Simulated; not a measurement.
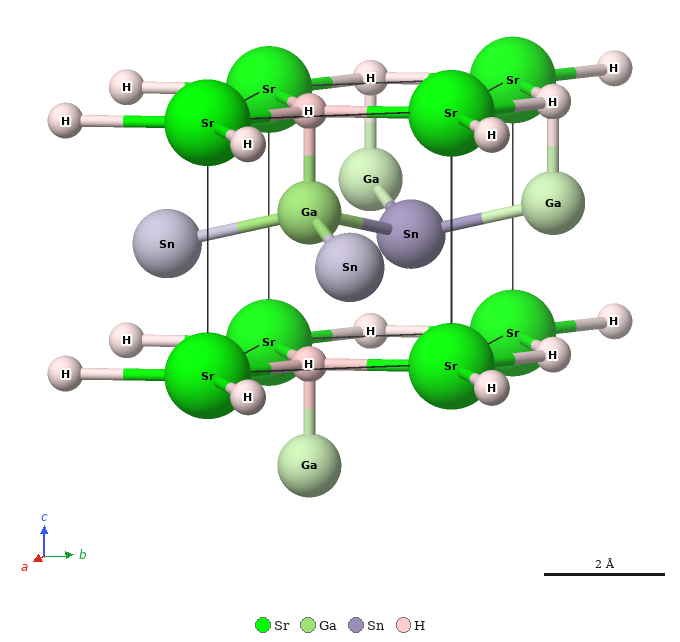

*The structure (ball-and-stick view of the cell of the calculation, seen slightly off an axis; neighbours outside the cell are drawn fainter). An atom can appear more than once, as a periodic image.*

Run report: SrGaSnH, single-point calculation

The run: single-point calculation of SrGaSnH (P3m1, 4 atoms in the cell). Method and program: DFT, PBEsol, all-electron LAPW, scalar-relativistic; levels at fixed fractional wave vectors of a strained or displaced cell, no spin polarisation.

The structure derives from an entry of the Crystallography Open Database. It belongs to a series of runs on one base structure; here: under 15 GPa.

### The input
```yaml
crystal:
  lattice:
    - [4.25571786208, 0.0, 0.0]
    - [-2.12785893104, 3.6855597799, 0.0]
    - [0.0, 0.0, 4.28359533779]
  atoms:
    - { symbol: Sr, position: [0.0, 0.0, -0.00921704597] }
    - { symbol: Ga, position: [0.666666666667, 0.333333333333, 0.580003876572] }
    - { symbol: Sn, position: [0.333333333333, 0.666666666667, 0.437974458764] }
    - { symbol: H, position: [0.666666666667, 0.333333333333, 0.980538710634] }
kpoints:
  mp_grid: { grid: [6, 6, 4] }
scf:
  occupations: { method: fixed }
  convergence: { dr2_threshold: 1.0e-10 }
hamiltonian:
  xc: pbesol
  pseudopotentials: { kind: all_electron, lapw: { basis_error: 0.0005 } }
output:
  forces: true
  stress: true
  eigenstates:
    kpoints:
      - [0.0, 0.0, 0.0]
      - [-0.432915984, 0.432915984, 0.168553868]
      - [0.0, -0.432915984, 0.168553868]
      - [-0.432915984, 0.0, -0.168553868]
      - [-0.666666667, 0.333333333, 0.0]
      - [0.0, 0.0, 0.5]
      - [-0.5, 0.0, 0.0]
      - [-0.5, 0.5, 0.0]
      - [0.0, -0.5, 0.0]
      - [-0.5, 0.0, -0.5]
      - [-0.5, 0.5, 0.5]
      - [0.0, -0.5, 0.5]
  eigenvalues: true
```

Launch command:
```bash
dft run input.yaml --threads 1 --pin off --max-ram 3072MiB --backend cpu --events-out ev --progress --plain --runs-dir out
```

### Output
```
LAPW: plane waves up to 10.347 Å⁻¹, error target 5.0e-4 eV per atom; small_component_spin mean_spin; H in spheres of 0.571 Å, 1 of its electrons in bands, Dirac shells []; Ga in spheres of 1.145 Å, 21 of its electrons in bands, Dirac shells []; Sr in spheres of 1.187 Å, 28 of its electrons in bands, Dirac shells []; Sn in spheres of 1.187 Å, 32 of its electrons in bands, Dirac shells [] (how accurate: hamiltonian.pseudopotentials.lapw.basis_error, Limitations)
Engine: dft, x86_64-unknown-linux-gnu
Pseudopotentials: kind: all_electron
Pseudopotential: Sr, LAPW, valence charge 28, lapw/all_electron/scalar/gaussian/Sr, Koelling and Harmon's equation, gaussian nucleus
Pseudopotential: Ga, LAPW, valence charge 21, lapw/all_electron/scalar/gaussian/Ga, Koelling and Harmon's equation, gaussian nucleus
Pseudopotential: Sn, LAPW, valence charge 32, lapw/all_electron/scalar/gaussian/Sn, Koelling and Harmon's equation, gaussian nucleus
Pseudopotential: H, LAPW, valence charge 1, lapw/all_electron/scalar/gaussian/H, Koelling and Harmon's equation, gaussian nucleus
Functional definition: PBEsol
  exchange = pbesol_x
  correlation = pbesol_c
davidson cushion auto → on  (no smearing: the cushion is to keep the highest requested band from converging to the state above it; pin scf.eigensolver.cushion to override)
Crystal: 4 atoms, lattice volume = 67.187 Å³
Basis set: ecut = 407.8751464287241 eV, 1209 PW (Γ), exchange–correlation at level 2
Bands: 50, of which v1, the nominal top of the filled ones, is band 41 counted from 1 (40 counted from 0)
Symmetry: 6 space group operations
Space group: P3m1 (ITA 156), of the structure as read, at distance tolerance 4.1e-5 Å
k-points: 24 of 144 (time reversal used)
Non-local potential: Sr, projectors of the file, none
Non-local potential: Ga, projectors of the file, none
Non-local potential: Sn, projectors of the file, none
Non-local potential: H, projectors of the file, none
Initial density: superposition of atomic densities (chi_scale 0.1, normalization cell, long waves kept (reshape's long-wave potential 0.00 eV rms))
Initial wavefunctions: plane waves of lowest kinetic energy (no species holds an atomic orbital)
Functional: x = pbesol(κ = 0.804, μ = 0.12345679012345678), c = pbesol(β = 0.046)
iter 1 solved again at ethr=9.81e-4 eV; its pass at ethr=1.00e-1 eV (dr2=8.04e-1 eV) is discarded
SCF iter   1: F=—  HF=-307359.555887 eV  |F-HF|=—  |Δ(HF+E_count)|=         —  Δρ=3.35e-2  dr2=8.05e-1  ethr=9.81e-4  ⟨swp⟩=2.0  Hψ=7308  notcnv=0
preconditioner: auto → Resta (q_TF=auto, 2.820 Å⁻¹)  ε∞=3.1  [insulator: Δε(μ)=0.382 eV  Ē_g=18.892 eV  n_scr=20 (ndim 8)  ℏωp=27.2 eV  f_vac=0.000  ε∞_Penn≈3.1]
SCF iter   2: F=—  HF=-307359.204280 eV  |F-HF|=—  |Δ(HF+E_count)|=   3.52e-1  Δρ=1.63e-2  dr2=2.01e-1  ethr=9.81e-4  ⟨swp⟩=3.0  Hψ=3632  notcnv=0
SCF iter   3: F=—  HF=-307359.142151 eV  |F-HF|=—  |Δ(HF+E_count)|=   6.21e-2  Δρ=7.60e-3  dr2=4.03e-2  ethr=2.45e-4  ⟨swp⟩=3.0  Hψ=3608  notcnv=0
SCF iter   4: F=—  HF=-307359.122271 eV  |F-HF|=—  |Δ(HF+E_count)|=         —  Δρ=2.52e-3  dr2=4.53e-3  ethr=4.92e-5  ⟨swp⟩=3.0  Hψ=3662  notcnv=0
the basis was enlarged: its passes take 313.6 KiB over the memory plan, 1 of 1 planned eigensolver slots
SCF iter   5: F=—  HF=-307359.122146 eV  |F-HF|=—  |Δ(HF+E_count)|=   1.25e-4  Δρ=8.68e-4  dr2=5.83e-4  ethr=5.53e-6  ⟨swp⟩=2.3  Hψ=3513  notcnv=0
iter 6 solved again at ethr=2.85e-8 eV; its pass at ethr=7.11e-7 eV (dr2=2.34e-5 eV) is discarded
SCF iter   6: F=—  HF=-307359.122054 eV  |F-HF|=—  |Δ(HF+E_count)|=   9.26e-5  Δρ=1.98e-4  dr2=2.34e-5  ethr=2.85e-8  ⟨swp⟩=2.0  Hψ=6327  notcnv=0
SCF iter   7: F=—  HF=-307359.122063 eV  |F-HF|=—  |Δ(HF+E_count)|=   9.46e-6  Δρ=5.30e-5  dr2=1.86e-6  ethr=2.85e-8  ⟨swp⟩=3.0  Hψ=3710  notcnv=0
SCF iter   8: F=—  HF=-307359.122063 eV  |F-HF|=—  |Δ(HF+E_count)|=   3.83e-7  Δρ=1.69e-5  dr2=2.25e-7  ethr=2.27e-9  ⟨swp⟩=3.0  Hψ=3676  notcnv=0
SCF iter   9: F=—  HF=-307359.122063 eV  |F-HF|=—  |Δ(HF+E_count)|=   1.98e-8  Δρ=3.85e-6  dr2=1.34e-8  ethr=2.75e-10  ⟨swp⟩=3.0  Hψ=3792  notcnv=0
SCF iter  10: F=—  HF=-307359.122063 eV  |F-HF|=—  |Δ(HF+E_count)|=   5.53e-9  Δρ=1.07e-6  dr2=1.05e-9  ethr=1.63e-11  ⟨swp⟩=3.0  Hψ=3814  notcnv=0
SCF iter  11: F=—  HF=-307359.122063 eV  |F-HF|=—  |Δ(HF+E_count)|=   2.91e-9  Δρ=3.71e-7  dr2=1.09e-10  ethr=1.47e-11 (applied; sched 1.28e-12)  ⟨swp⟩=2.0  Hψ=3504  notcnv=0
SCF iter  12: F=-307359.122063 eV  HF=-307359.122063 eV  |F-HF|=2.91e-10  |Δ(HF+E_count)|=  6.40e-10  Δρ=2.35e-7  dr2=4.20e-11  ethr=1.47e-11 (applied; sched 1.00e-12)  ⟨swp⟩=2.0  Hψ=3504  notcnv=0
SCF 1 converged in 12 iterations: F = -307359.122063 eV  dr2 = 4.20e-11
```

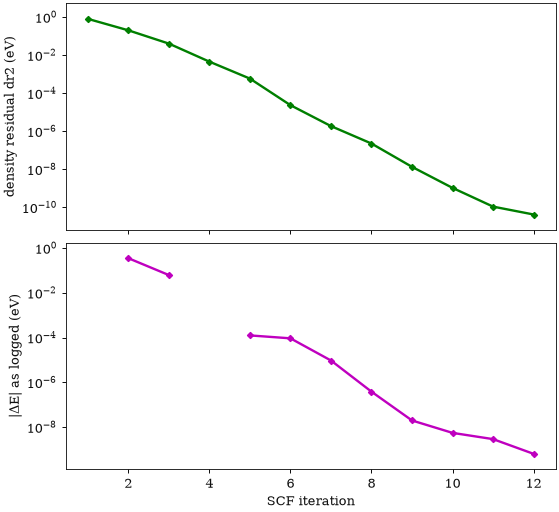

*Convergence of the self-consistent field: density residual dr2 and size of the energy change against the SCF iteration.*

The residual falls at every step.

```
NSCF: frozen V_eff on 12 k-points
SCF converged after 12 iterations
Free energy (F): -307359.122063 eV
Harris-Foulkes:  -307359.122063 eV  (|F-HF|=2.91e-10)
Internal energy: -307359.122063 eV  (E = F + TS)
E sigma→0 (E₀):  -307359.122063 eV
Fermi energy:    14.554279 eV
--- Per-component energies (eV) ---
  E_band       = -9069.934301
  E_kinetic    = 319644.432000
  E_xc         = -9268.039656
  E_electrostatic = -617735.514407  (all electrons and nuclei)
  E_smearing   = -0.000000  (= −TS)
  E_closure    = 0.000000  (closes the sum)
  E_atoms      = -307345.047052  (free atoms, spherical and without spin; not in F)
  Σ components = -307359.122063   (vs F -307359.122063, Δ=0.00e0)
  Basis errors (estimates in eV, not in F): energy 2.0e-4 per atom: plane waves 1.8e-4 (1.1e-4 summed), levels above the bands 0.0e0, relativity 1.5e-8, radial functions 2.0e-5, core shells 1.1e-7; eigenvalues (radial functions only) 1.2e-5; not estimated: angular momenta, meshes, grids; target (lapw.basis_error) 5.0e-4; muffin-tin radii H 0.571 Å, Ga 1.145 Å, Sr 1.187 Å, Sn 1.187 Å
--- Forces (eV/Å), atoms counted from 1 ---
  atom   1  Sr    -0.00000000     0.00000000     0.00056029
  atom   2  Ga    -0.00000000     0.00000000     0.00228593
  atom   3  Sn     0.00000000    -0.00000000    -0.00020943
  atom   4  H      0.00000000    -0.00000000    -0.00263678
  max |Σ_I F_I| component: 1.56e-10 eV/Å
--- Stress (GPa, compression-positive) ---
       14.990387       0.000000       0.000000
        0.000000      14.990387       0.000000
        0.000000       0.000000      14.956181
  P = ⅓ Tr σ = 14.9790 GPa (149.790 kbar)
--- Band table (eV; the first three rows and the last of 24) ---
  k-point 0: bands = ["-453.7631", "-453.7631", "-453.7559", "-453.7559", "-453.7528", "-312.4499", "-235.0588", "-235.0471", "-235.0471", "-129.3288", "-114.4829", "-107.2547", "-107.2498", "-107.2498", "-107.2418", "-107.2418", "-80.2329", "-80.2329", "-80.2207", "-70.3400", "-70.3400", "-70.2739", "-20.3923", "-6.8002", "-6.8002", "-6.6674", "-6.6674", "-6.6631", "-2.6556", "-2.4902", "-2.4902", "-0.9007", "-0.8362", "-0.8362", "-0.7898", "-0.7898", "3.3331", "10.1870", "12.9974", "12.9974", "13.1734", "15.0446", "17.6583", "17.6583", "18.2306", "18.7467", "18.7467", "20.0021", "20.0021", "21.5509"]
  k-point 1: bands = ["-453.7631", "-453.7631", "-453.7559", "-453.7559", "-453.7528", "-312.4499", "-235.0588", "-235.0471", "-235.0471", "-129.3288", "-114.4829", "-107.2547", "-107.2498", "-107.2498", "-107.2418", "-107.2418", "-80.2329", "-80.2329", "-80.2207", "-70.3400", "-70.3400", "-70.2739", "-20.3884", "-6.7987", "-6.7987", "-6.6719", "-6.6719", "-6.6565", "-2.7992", "-2.4777", "-2.4777", "-0.8836", "-0.8468", "-0.8468", "-0.7851", "-0.7851", "3.9041", "8.7635", "13.4420", "13.4420", "13.6108", "16.2036", "16.2036", "16.2071", "17.8996", "18.0839", "18.0839", "20.9207", "21.3762", "21.3762"]
  k-point 2: bands = ["-453.7631", "-453.7631", "-453.7559", "-453.7559", "-453.7528", "-312.4499", "-235.0588", "-235.0471", "-235.0471", "-129.3288", "-114.4828", "-107.2547", "-107.2498", "-107.2498", "-107.2418", "-107.2418", "-80.2329", "-80.2329", "-80.2207", "-70.3400", "-70.3400", "-70.2739", "-20.3845", "-6.7971", "-6.7971", "-6.6764", "-6.6764", "-6.6499", "-2.9326", "-2.4651", "-2.4651", "-0.8666", "-0.8553", "-0.8553", "-0.7824", "-0.7824", "4.7492", "7.3406", "14.2176", "14.2176", "14.5543", "15.3512", "15.3512", "15.6185", "16.7428", "16.7428", "18.9449", "20.7996", "24.4566", "24.6316"]
  k-point 23: bands = ["-453.7631", "-453.7631", "-453.7559", "-453.7559", "-453.7528", "-312.4499", "-235.0588", "-235.0471", "-235.0471", "-129.3288", "-114.4829", "-107.2547", "-107.2498", "-107.2498", "-107.2418", "-107.2418", "-80.2329", "-80.2329", "-80.2207", "-70.3400", "-70.3400", "-70.2739", "-20.3683", "-6.8005", "-6.7934", "-6.6892", "-6.6692", "-6.6329", "-2.7670", "-2.6723", "-2.6592", "-0.8775", "-0.8352", "-0.8161", "-0.7883", "-0.7644", "6.6885", "6.9148", "9.2707", "11.2336", "12.5368", "16.8685", "18.7238", "18.7547", "19.9639", "20.4520", "20.6606", "21.5715", "22.0813", "22.7150"]
```

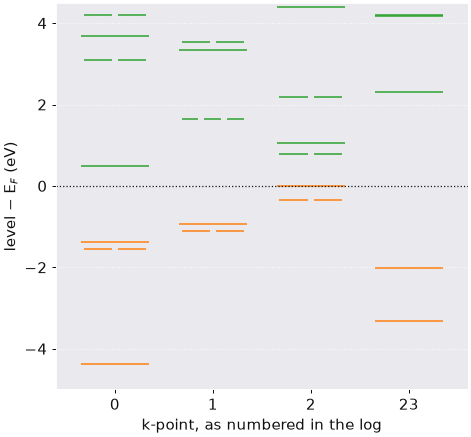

*Kohn–Sham levels near the Fermi level (dotted) at the few k-points that the log prints; levels within 0.02 eV of each other stand side by side.*

Among these points the highest filled and lowest empty levels are 0.49 eV apart; the gap on the full mesh, 0.38 eV, has an edge at a point that isn't printed.

### Summary

```csv
quantity,value
outcome,converged
space group (tolerance 0.01 Å),P3m1 (156)
electrons in bands (core shells apart),82
free energy,−307359.1221 eV
Fermi energy,14.554 eV
gap on the k-point mesh,0.38 eV
pressure,14.98 GPa
largest force (length of the vector),0.003 eV/Å
hardware,"1 thread of Intel Xeon (Granite Rapids), 64 GiB of memory available, shared host"
wall time,37 s
peak memory,0.5 GiB
```

The cell is under a pressure of 15.0 GPa at this level, so it is not at its equilibrium volume.
